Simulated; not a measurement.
**Single-point calculation, with input and output: Rh**

Rh (Fm-3m, 1 atom in the cell), computed with DFT PBE, scalar-relativistic, plane waves, PAW, no spin polarisation.

The structure derives from an entry of the Crystallography Open Database. It belongs to a series of runs on one base structure; here: the second end member. Figures and captions count atoms from 1; the log counts them from 0 in places.

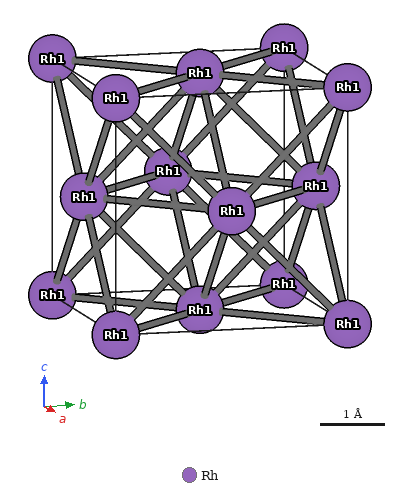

The structure (ball-and-stick view of the cell 4 times as large as that of the calculation, set on its symmetry axes, seen slightly off an axis; atoms are numbered from 1 in the order of the input).

### Input file
```yaml
crystal:
  lattice:
    - [0.0, 1.9055927546, 1.9055927546]
    - [1.9055927546, 0.0, 1.9055927546]
    - [1.9055927546, 1.9055927546, 0.0]
  atoms:
    - { symbol: Rh, position: [0.0, 0.0, 0.0] }
basis:
  ecutwfc: 420
kpoints:
  mp_grid: { grid: [8, 8, 8] }
hamiltonian:
  xc: pbe
scf:
  occupations: { method: gaussian, width: 0.1 }
output:
  forces: true
  stress: true
  eigenvalues: true
```

Hardware: 2 threads of Intel Xeon @ 2.50GHz (Skylake/Cascade Lake), 189 GiB of memory available, shared host.

Command:
```bash
dft run input.yaml --threads 2 --pin off --max-ram 5120MiB --backend cpu --events-out ev --progress --plain --runs-dir out
```

### The program's output
```
Engine: dft, x86_64-unknown-linux-gnu
Pseudopotentials: kind: paw
Pseudopotential: Rh, paw, valence charge 17, recommended cutoff 420 eV (normal), Rh.paw
Functional definition: PBE
  parameter kappa = 0.804
  parameter beta = 0.06672455060314922
  exchange = pbe_x(kappa = kappa, mu = beta*pi^2/3)
  correlation = pbe_c(beta = beta)
Crystal: 1 atoms, lattice volume = 13.839 Å³
Basis set: ecut = 420 eV, 283 PW (Γ), exchange–correlation on 40×40×40 points (8 copies of the dense FFT grid, shifted against one another)
Bands: 13, of which v1, the nominal top of the filled ones, is band 9 counted from 1 (8 counted from 0)
Symmetry: 48 space group operations
Space group: Fm-3m (ITA 225), of the structure as read, at distance tolerance 2.4e-5 Å
k-points: 29 of 512
Non-local potential: Rh, projectors of the file, l = 0: 3, l = 1: 2, l = 2: 2, l = 3: 1
PAW form: soft (Blöchl's): semilocal exchange-correlation on the pseudo side does not see the compensation charge
PAW one-centre angular grid: Rh, 590 points (default); XC on 64 Gauss nodes
Initial density: superposition of atomic densities (neutral atoms: chi_scale 0, normalization atom), corrected by the library's trained network
Initial wavefunctions: pseudopotential atomic-orbital guess
Functional: x = pbe(κ = 0.804, μ = 0.2195149727645171), c = pbe(β = 0.06672455060314922)
SCF iter   1: F=—  HF=-6402.859457 eV  |F-HF|=—  |Δ(HF+E_count)|=         —  Δρ=7.32e-3  dr2=2.31e-3  ethr=1.77e-3  ⟨swp⟩=5.0  Hψ=2043  notcnv=0
preconditioner: auto → none  [metal: Δε(μ)=0.088 eV  Ē_g=13.973 eV  σ=0.100 eV  W_gap=0.45  n_scr=0 (ndim 8)  ℏωp=29.9 eV  f_vac=0.000  D(μ)=1.93/eV (n_scr^D=26)]
SCF iter   2: F=—  HF=-6402.859239 eV  |F-HF|=—  |Δ(HF+E_count)|=   2.18e-4  Δρ=3.34e-3  dr2=3.03e-4  ethr=1.36e-5  ⟨swp⟩=2.4  Hψ=780  notcnv=0
SCF iter   3: F=—  HF=-6402.859218 eV  |F-HF|=—  |Δ(HF+E_count)|=   2.09e-5  Δρ=1.65e-3  dr2=5.44e-5  ethr=1.78e-6  ⟨swp⟩=2.7  Hψ=575  notcnv=0
SCF iter   4: F=—  HF=-6402.859228 eV  |F-HF|=—  |Δ(HF+E_count)|=   9.65e-6  Δρ=7.23e-4  dr2=1.10e-5  ethr=3.20e-7  ⟨swp⟩=1.0  Hψ=366  notcnv=0
SCF iter   5: F=—  HF=-6402.859230 eV  |F-HF|=—  |Δ(HF+E_count)|=   2.44e-6  Δρ=1.54e-4  dr2=5.44e-7  ethr=6.48e-8  ⟨swp⟩=1.9  Hψ=599  notcnv=0
SCF iter   6: F=-6402.859230 eV  HF=-6402.859230 eV  |F-HF|=9.00e-11  |Δ(HF+E_count)|=   1.17e-7  Δρ=1.65e-5  dr2=6.17e-9  ethr=5.88e-10  ⟨swp⟩=5.5  Hψ=1860  notcnv=0
SCF 1 converged in 6 iterations: F = -6402.859230 eV  dr2 = 6.17e-9
  greatest PAW one-centre occupation: 1.000 electrons in one spin orbital (limit 2), on the Rh atom at site 0 (counted from 0), in its partial waves of l = 0
SCF converged after 6 iterations
Free energy (F): -6402.859230 eV
Harris-Foulkes:  -6402.859230 eV  (|F-HF|=9.00e-11)
Internal energy: -6402.849495 eV  (E = F + TS)
E sigma→0 (E₀):  -6402.854363 eV
Entropy (-TS):   -0.009735 eV (-9.735 meV/atom)
Fermi energy:    22.241723 eV
--- Per-component energies (eV) ---
  E_band       = -87.491368
  E_kinetic    = 573.550265
  E_local      = -1572.164095  (includes V_loc(G=0)·N_el)
  E_nonlocal   = 354.738870
  E_hartree    = 553.128413
  E_xc         = -221.974728
  E_vxc        = -278.673136  (∫ρ·V_xc dr)
  E_paw        = -3586.985083  (= ΣΔE_a)
  E_vpaw       = -271.200430  (= ΣTr[D̂ρ^β])
  E_aug_tail   = 0.000861  (compensation charges beyond the density's cutoff)
  E_ewald      = -2503.143997
  E_smearing   = -0.009735  (= −TS)
  E_closure    = 0.000000  (closes the sum)
  Σ components = -6402.859230   (vs F -6402.859230, Δ=0.00e0)
--- Forces (eV/Å), atoms counted from 1 ---
  atom   1  Rh    -0.00000000     0.00000000     0.00000000
  max |Σ_I F_I| component: 1.11e-31 eV/Å
--- Stress (GPa, compression-positive) ---
        4.769219      -0.000000       0.000000
        0.000000       4.769219       0.000000
       -0.000000      -0.000000       4.769219
  P = ⅓ Tr σ = 4.7692 GPa (47.692 kbar)
--- Band table (eV; the first three rows and the last of 29) ---
  k-point 0: bands = ["-56.6174", "-24.0968", "-24.0968", "-24.0968", "14.2907", "19.1739", "19.1739", "19.1739", "21.2483", "21.2483", "38.0052", "43.3170", "43.3170"]
  k-point 1: bands = ["-56.6013", "-24.2051", "-24.1115", "-24.1115", "14.8901", "18.9429", "19.3876", "19.3876", "21.1506", "21.1506", "38.7992", "40.8878", "44.1921"]
  k-point 2: bands = ["-56.5625", "-24.4620", "-24.1468", "-24.1468", "16.0781", "19.0443", "19.5339", "19.5339", "21.4114", "21.4114", "37.1984", "39.5583", "46.2807"]
  k-point 28: bands = ["-56.4709", "-24.5696", "-24.5696", "-24.3683", "17.2521", "18.4539", "18.4539", "21.0399", "23.2097", "31.7871", "31.7871", "33.3828", "34.8073"]
```

### Summary

```csv
quantity,value
outcome,converged
space group (tolerance 0.01 Å),Fm-3m (225)
electrons treated,17
free energy,−6402.8592 eV
Fermi energy,22.242 eV
gap on the k-point mesh,none (metallic)
pressure,4.77 GPa
largest force (length of the vector),under 0.001 eV/Å
wall time,1.3 s (CPU time 1.4 s)
peak memory,0.28 GiB
```
